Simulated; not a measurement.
# LaBRh3: relaxation and properties, part 2 of 2

This session takes LaBRh3 and sets out to find the equilibrium cell and see whether it has a gap, which orbitals make up the states near it and how charge is shared.

DFT r2SCAN, scalar-relativistic, plane waves, PAW. The steps go on from the part before.

## (4) Bands, states and charges

File input.yaml:

```yaml
crystal:
  lattice:
    - [4.2580619395, 0.0, 0.0]
    - [0.0, 4.2580619395, 0.0]
    - [0.0, 0.0, 4.2580619395]
  atoms:
    - { symbol: La, position: [0.0, 0.0, 0.0] }
    - { symbol: B, position: [0.5, 0.5, 0.5] }
    - { symbol: Rh, position: [0.0, 0.5, 0.5] }
    - { symbol: Rh, position: [0.5, 0.0, 0.5] }
    - { symbol: Rh, position: [0.5, 0.5, 0.0] }
basis:
  ecutwfc: 500
kpoints:
  mp_grid: { grid: [8, 8, 8] }
  band_path:
    path:
      - [[0.0, 0.0, 0.0], [0.0, 0.5, 0.0], [0.5, 0.5, 0.0], [0.0, 0.0, 0.0], [0.5, 0.5, 0.5], [0.0, 0.5, 0.0]]
      - [[0.5, 0.5, 0.5], [0.5, 0.5, 0.0]]
    npoints: 14
hamiltonian:
  xc: r2scan
scf:
  occupations: { method: gaussian, width: 0.1 }
  n_extra_bands: 12
output:
  forces: true
  stress: true
  eigenvalues: true
  populations: true
  dos: { projected: true, de: 0.02, nscf_kmesh: { grid: [12, 12, 12] } }
  bader: true
  write_density: true
  write_potential: true
  elf: true
  volumetric_format: npy
```

The run is started by

```sh
$ dft run input.yaml --threads 2 --pin off --max-ram 5120MiB --backend cpu --events-out ev --progress --plain --runs-dir out
```

The program printed:

```text
Warning: RAYON_NUM_THREADS=2 ignored (pool sized by the plan → 2); use --threads N
La: projections on atomic orbitals take those of the free atom [Kr 4d10] 4f0 5s2 5p6 5d1 6s2, of charge +0.00 (hamiltonian.pseudopotentials.projection_atoms); the dataset's partial waves leave at most 1.9e-5 of an orbital's norm unspanned inside its sphere
scf.n_extra_bands = 12 over 33 filled bands (N_el = 65.0): the run solves 45 bands
Engine: dft, aarch64-unknown-linux-gnu
Pseudopotentials: kind: paw
Pseudopotential: La, paw, valence charge 11, recommended cutoff 500 eV (meta_gga), La.paw
Pseudopotential: B, paw, valence charge 3, recommended cutoff 500 eV (meta_gga), B.paw
Pseudopotential: Rh, paw, valence charge 17, recommended cutoff 500 eV (meta_gga), Rh.paw
Functional definition: r2SCAN
  parameter k0 = 0.174
  parameter k1 = 0.065
  parameter a1 = 4.9479
  exchange = r2scan_x(k0 = k0, k1 = k1, a1 = a1)
  correlation = r2scan_c
Crystal: 5 atoms, lattice volume = 77.203 Å³
Basis set: ecut = 500 eV, 1935 PW (Γ), exchange–correlation on 128×128×128 points (64 copies of the dense FFT grid, shifted against one another)
Bands: 45, of which v1, the nominal top of the filled ones, is band 33 counted from 1 (32 counted from 0)
Symmetry: 48 space group operations
Space group: Pm-3m (ITA 221), of the structure as read, at distance tolerance 4.3e-5 Å
k-points: 35 of 512
Non-local potential: La, projectors of the file, l = 0: 3, l = 1: 2, l = 2: 2, l = 3: 3
Non-local potential: B, projectors of the file, l = 0: 2, l = 1: 2, l = 2: 1
Non-local potential: Rh, projectors of the file, l = 0: 3, l = 1: 2, l = 2: 2, l = 3: 1
PAW form: soft (Blöchl's): semilocal exchange-correlation on the pseudo side does not see the compensation charge
PAW frozen core: La, regenerated for the run's functional (the file was generated under x = pbe(κ = 0.804, μ = 0.2195149727645171), c = pbe(β = 0.06672455060314922))
PAW frozen core: B, regenerated for the run's functional (the file was generated under x = pbe(κ = 0.804, μ = 0.2195149727645171), c = pbe(β = 0.06672455060314922))
PAW frozen core: Rh, regenerated for the run's functional (the file was generated under x = pbe(κ = 0.804, μ = 0.2195149727645171), c = pbe(β = 0.06672455060314922))
PAW one-centre angular grid: La, 974 points (default); XC on 160 Gauss nodes
PAW one-centre angular grid: B, 302 points (default); XC on 160 Gauss nodes
PAW one-centre angular grid: Rh, 590 points (default); XC on 160 Gauss nodes
Initial density: superposition of atomic densities (neutral atoms: chi_scale 0, normalization atom), corrected by the library's trained network
Initial wavefunctions: pseudopotential atomic-orbital guess
Functional: x = r2scan, c = r2scan; τ floored in thin density (d = 2e-4 eV/Å³)
SCF iter   1: F=—  HF=-25670.615989 eV  |F-HF|=—  |Δ(HF+E_count)|=         —  Δρ=1.27e-2  dr2=1.70e-1  dr2_τ=1.12e-1  ethr=1.77e-3  ⟨swp⟩=5.5  Hψ=5638  notcnv=0  defer=6
preconditioner: auto → Kerker (q_TF=auto, 2.651 Å⁻¹)  [metal: Δε(μ)=0.014 eV  Ē_g=8.651 eV  σ=0.100 eV  W_gap=0.08  n_scr=26 (ndim 8)  ℏωp=26.4 eV  f_vac=0.000  D(μ)=4.48/eV (n_scr^D=32)]
SCF iter   2: F=—  HF=-25670.719658 eV  |F-HF|=—  |Δ(HF+E_count)|=   1.04e-1  Δρ=6.85e-3  dr2=4.28e-2  dr2_τ=3.19e-3  ethr=2.62e-4  ⟨swp⟩=2.3  Hψ=2677  notcnv=0  defer=248
SCF iter   3: F=—  HF=-25670.714356 eV  |F-HF|=—  |Δ(HF+E_count)|=   5.30e-3  Δρ=2.00e-3  dr2=3.17e-3  dr2_τ=2.84e-4  ethr=6.59e-5  ⟨swp⟩=2.1  Hψ=2200  notcnv=0  defer=248
SCF iter   4: F=—  HF=-25670.714447 eV  |F-HF|=—  |Δ(HF+E_count)|=   9.11e-5  Δρ=7.19e-4  dr2=9.16e-4  dr2_τ=1.94e-5  ethr=4.87e-6  ⟨swp⟩=2.1  Hψ=2209  notcnv=0  defer=248
SCF iter   5: F=—  HF=-25670.714406 eV  |F-HF|=—  |Δ(HF+E_count)|=   4.18e-5  Δρ=3.62e-4  dr2=1.01e-4  dr2_τ=8.97e-6  ethr=1.41e-6  ⟨swp⟩=2.0  Hψ=1970  notcnv=0  defer=248
SCF iter   6: F=—  HF=-25670.714402 eV  |F-HF|=—  |Δ(HF+E_count)|=   3.22e-6  Δρ=8.09e-5  dr2=7.80e-6  dr2_τ=3.61e-7  ethr=1.55e-7  ⟨swp⟩=2.0  Hψ=1891  notcnv=0  defer=248
SCF iter   7: F=—  HF=-25670.714407 eV  |F-HF|=—  |Δ(HF+E_count)|=   4.26e-6  Δρ=2.12e-5  dr2=4.37e-7  dr2_τ=8.13e-9  ethr=1.20e-8  ⟨swp⟩=2.0  Hψ=2271  notcnv=0  defer=248
SCF iter   8: F=-25670.714407 eV  HF=-25670.714407 eV  |F-HF|=1.79e-8  |Δ(HF+E_count)|=   3.94e-7  Δρ=4.82e-6  dr2=1.59e-8  dr2_τ=8.03e-10  ethr=1.54e-10  ⟨swp⟩=13.4  Hψ=11745  notcnv=0
SCF 1 converged in 8 iterations: F = -25670.714407 eV  dr2 = 1.59e-8
NSCF: frozen V_eff on 86 k-points
NSCF: frozen V_eff on 84 k-points
SCF converged after 8 iterations
Free energy (F): -25670.714407 eV
Harris-Foulkes:  -25670.714407 eV  (|F-HF|=1.79e-8)
Internal energy: -25670.692306 eV  (E = F + TS)
E sigma→0 (E₀):  -25670.703356 eV
Entropy (-TS):   -0.022102 eV (-4.420 meV/atom)
Fermi energy:    17.635914 eV
--- Per-component energies (eV) ---
  E_band       = -444.079838
  E_kinetic    = 1968.761379
  E_local      = -6239.652447  (includes V_loc(G=0)·N_el)
  E_nonlocal   = 1177.828593
  E_hartree    = 2309.235735
  E_xc         = -815.908631
  E_vxc        = -1147.692253  (∫ρ·V_xc dr)
  E_paw        = -16334.598459  (= ΣΔE_a)
  E_vpaw       = -896.456234  (= ΣTr[D̂ρ^β])
  E_aug_tail   = 0.002171  (compensation charges beyond the density's cutoff)
  E_vtau       = 74.656787  (kinetic-family band-sum trace: ∫τ·v_τ [+ j·A + Jᵃ·Aᵃ] dr)
  E_ewald      = -7735.300838
  E_core_change = -1.059808  (= ΣΔE_core)
  E_smearing   = -0.022102  (= −TS)
  E_closure    = 0.000000  (closes the sum)
  Σ components = -25670.714407   (vs F -25670.714407, Δ=0.00e0)
--- Forces (eV/Å), atoms counted from 1 ---
  atom   1  La    -0.00000000    -0.00000000    -0.00000000
  atom   2  B      0.00000000     0.00000000     0.00000000
  atom   3  Rh     0.00000000    -0.00000000     0.00000000
  atom   4  Rh    -0.00000000    -0.00000000     0.00000000
  atom   5  Rh     0.00000000     0.00000000    -0.00000000
  max |Σ_I F_I| component: 1.18e-28 eV/Å
--- Stress (GPa, compression-positive) ---
       -0.021439       0.000000       0.000000
        0.000000      -0.021439       0.000000
       -0.000000       0.000000      -0.021439
  P = ⅓ Tr σ = -0.0214 GPa (-0.214 kbar)
--- Band table (eV; the first three rows and the last of 35) ---
  k-point 0: bands = ["-62.5973", "-62.5674", "-62.5674", "-29.9968", "-29.9968", "-29.9968", "-29.5791", "-29.5791", "-29.5791", "-29.5723", "-29.5723", "-29.5723", "-14.8356", "1.7970", "1.7970", "1.7970", "7.3912", "13.2184", "13.2184", "13.3151", "13.3402", "13.3402", "13.3402", "15.7346", "15.7346", "15.7346", "16.3216", "16.3216", "17.0830", "17.0830", "17.0830", "17.7844", "17.8968", "17.8968", "17.8968", "21.2678", "21.2678", "21.2678", "21.5189", "21.5523", "21.5523", "21.6780", "21.6780", "21.6780", "24.7228"]
  k-point 1: bands = ["-62.5963", "-62.5684", "-62.5674", "-29.9954", "-29.9954", "-29.9940", "-29.5824", "-29.5796", "-29.5796", "-29.5732", "-29.5732", "-29.5726", "-14.8308", "1.7242", "1.7894", "1.7894", "7.5184", "13.3445", "13.3543", "13.3955", "13.4091", "13.4091", "13.5048", "15.4987", "15.6476", "15.7954", "15.7954", "16.3203", "16.6010", "16.6010", "17.3199", "17.6688", "17.8971", "18.4061", "18.4061", "21.2477", "21.2734", "21.2734", "21.5000", "21.5477", "21.6427", "21.6845", "21.6845", "21.8832", "24.0402"]
  k-point 2: bands = ["-62.5935", "-62.5712", "-62.5674", "-29.9919", "-29.9919", "-29.9872", "-29.5905", "-29.5816", "-29.5816", "-29.5746", "-29.5746", "-29.5732", "-14.8192", "1.5557", "1.7713", "1.7713", "7.8601", "13.5481", "13.5968", "13.5968", "13.6625", "13.6966", "13.9669", "14.3285", "15.4203", "15.7949", "15.7949", "16.1308", "16.1308", "16.3015", "17.1584", "17.3455", "17.8978", "19.0608", "19.0608", "21.1836", "21.3018", "21.3018", "21.3822", "21.6171", "21.6763", "21.6999", "21.6999", "22.4623", "22.9722"]
  k-point 34: bands = ["-62.5773", "-62.5773", "-62.5773", "-30.1393", "-29.8944", "-29.8944", "-29.6606", "-29.6606", "-29.6606", "-29.5134", "-29.5134", "-29.5134", "-14.7866", "1.5767", "1.5767", "1.5767", "11.2345", "11.2345", "11.2345", "11.2642", "14.4216", "14.6145", "14.6145", "14.6145", "15.2249", "15.2249", "15.2249", "16.1922", "16.1922", "17.6898", "17.6898", "17.6898", "19.8111", "19.8111", "19.8111", "20.5633", "20.5633", "20.5633", "21.4885", "21.5554", "21.5554", "21.5554", "21.8236", "21.8236", "21.8236"]
--- Löwdin populations: 5 sites ---
  site symbol       q [e]
     0     La     10.9323
     1      B      3.6572
     2     Rh     16.7436
     3     Rh     16.7436
     4     Rh     16.7436
  spilling = 0.002763 (of n_electrons = 65.000000)
--- Bader charges: 5 sites ---
  site symbol  charge [e]  shift [e]
     0     La      1.4937     0.0000
     1      B     -0.1320     0.0098
     2     Rh     -0.4539     0.0033
     3     Rh     -0.4539     0.0033
     4     Rh     -0.4539     0.0033
  estimated error of the sums over rays = 6.6e-4 e
```

It took 70 s on 2 threads of Arm Neoverse N1, shared host; peak memory 0.6 GiB.

Site by site:

| atom | Löwdin electrons | Bader charge (e) | Bader volume (Å³) |
| --- | --- | --- | --- |
| La1 | 10.93 | +1.49 | 18.1 |
| B2 | 3.66 | -0.13 | 7.1 |
| Rh3 | 16.74 | -0.45 | 17.3 |
| Rh4 | 16.74 | -0.45 | 17.3 |
| Rh5 | 16.74 | -0.45 | 17.3 |

The Löwdin counts miss 0.18 of the 65 electrons, which the atomic orbitals do not span, so they are no charges.

bands.tsv at the labelled points (eV, zero at the Fermi level; the bands nearest the Fermi level):

```
point  band 29  band 30  band 31  band 32  band 33  band 34  band 35  band 36
    Γ    -0.55    -0.55    -0.55     0.15     0.26     0.26     0.26     3.63
    X    -1.22    -1.22    -1.09    -0.83     0.26     1.83     1.83     3.40
    M    -1.68    -1.48    -1.23    -1.10    -0.30     1.73     1.73     3.47
    Γ    -0.55    -0.55    -0.55     0.15     0.26     0.26     0.26     3.63
    R    -1.44     0.05     0.05     0.05     2.17     2.17     2.17     2.93
    X    -1.22    -1.22    -1.09    -0.83     0.26     1.83     1.83     3.40
    R    -1.44     0.05     0.05     0.05     2.17     2.17     2.17     2.93
    M    -1.68    -1.48    -1.23    -1.10    -0.30     1.73     1.73     3.47
```

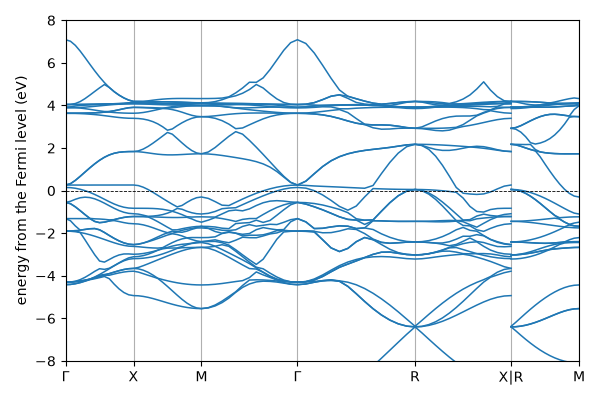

Bands along the path. Deeper bands lie below the window drawn.

States per cell in windows of 1 eV, from dos.tsv and pdos.tsv (zero at the Fermi level):

| from | to | total | La 5d | La 4f | B 2p | Rh 4d |
| --- | --- | --- | --- | --- | --- | --- |
| -8 | -7 | 0.21 | 0.01 | 0.00 | 0.01 | 0.05 |
| -7 | -6 | 0.20 | 0.01 | 0.00 | 0.06 | 0.10 |
| -6 | -5 | 1.84 | 0.07 | 0.00 | 0.63 | 0.95 |
| -5 | -4 | 3.91 | 0.21 | 0.02 | 0.83 | 2.59 |
| -4 | -3 | 4.20 | 0.47 | 0.02 | 0.18 | 3.09 |
| -3 | -2 | 8.21 | 0.65 | 0.06 | 0.24 | 6.74 |
| -2 | -1 | 8.76 | 0.37 | 0.13 | 0.17 | 7.62 |
| -1 | 0 | 3.96 | 0.25 | 0.03 | 0.22 | 3.10 |
| 0 | 1 | 0.89 | 0.05 | 0.00 | 0.04 | 0.69 |
| 1 | 2 | 2.57 | 0.28 | 0.07 | 0.57 | 1.20 |
| 2 | 3 | 2.43 | 0.76 | 0.10 | 0.38 | 0.83 |
| 3 | 4 | 9.85 | 2.09 | 6.36 | 0.16 | 0.67 |

The solved bands begin to run out at 4.1 eV, so nothing above is shown.

A further 34 or so states lie below the table's range.

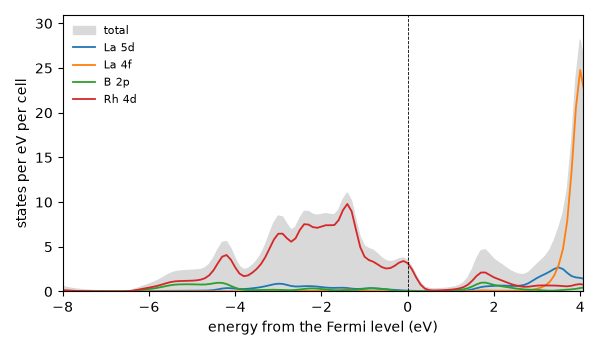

Total and projected density of states, smoothed over about 0.40 eV.

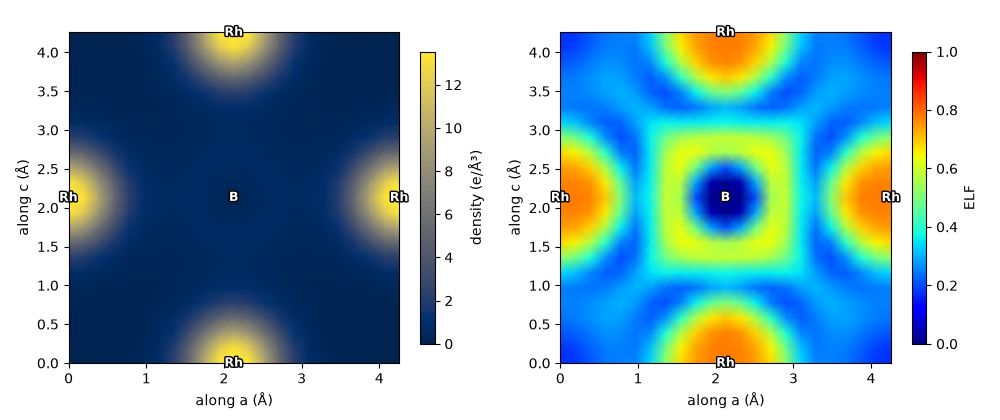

Density (left) and ELF (right) in a lattice plane of the grid's cell (edges 4.26 and 4.26 Å, at 0.500 of the third edge), which holds B and Rh. Only atoms in the plane are labelled; the density scale stops at 13.54 e/Å³. Both are smooth fields of the valence electrons: close to the nuclei they are not physical.

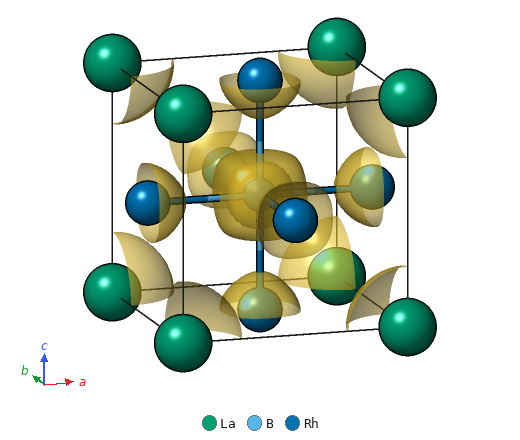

Surface of ELF = 0.58, drawn in one cell.

The highest ELF values outside the cores: 0.64 beside B, off the lines to its neighbours, 0.8 Å from B.

## (5) Outcome

What follows sums up all 2 parts. Changes of volume or cell count from the first structure of part 1.

```
                 quantity                                                                      value
             relaxed cell  a = 4.258 Å, b = 4.258 Å, c = 4.258 Å, α = 90.00°, β = 90.00°, γ = 90.00°
     space group (0.01 Å)                                                            Pm-3m (No. 221)
                   volume                                                              15.44 Å³/atom
                      gap                                                               none (metal)
states at the Fermi level                                                       4.49 per eV per cell
            Bader charges                                              La +1.49, B -0.13, Rh -0.45 e
```

What this shows: The relaxed volume is 1.1 % larger than at the start. Against the measured lattice constant a of LaBRh3, 4.252 Å (300 K; powder; “Magnetic Behavior in RRhX (R = rare earths; X=B, C) Compounds”, 2009, arxiv:0909.0460), the calculated 4.258 Å is off by +0.1 %. That is the cell relaxed with r2SCAN, without thermal expansion or zero-point motion. There is no gap at this level. Of the projected weight within 0.25 eV of the Fermi level, the largest part is Rh 4d (92 %). Charge transfer between the atoms is strong (Bader charges up to 1.5 e). Spin-orbit coupling is left out, which matters for the bands of La.
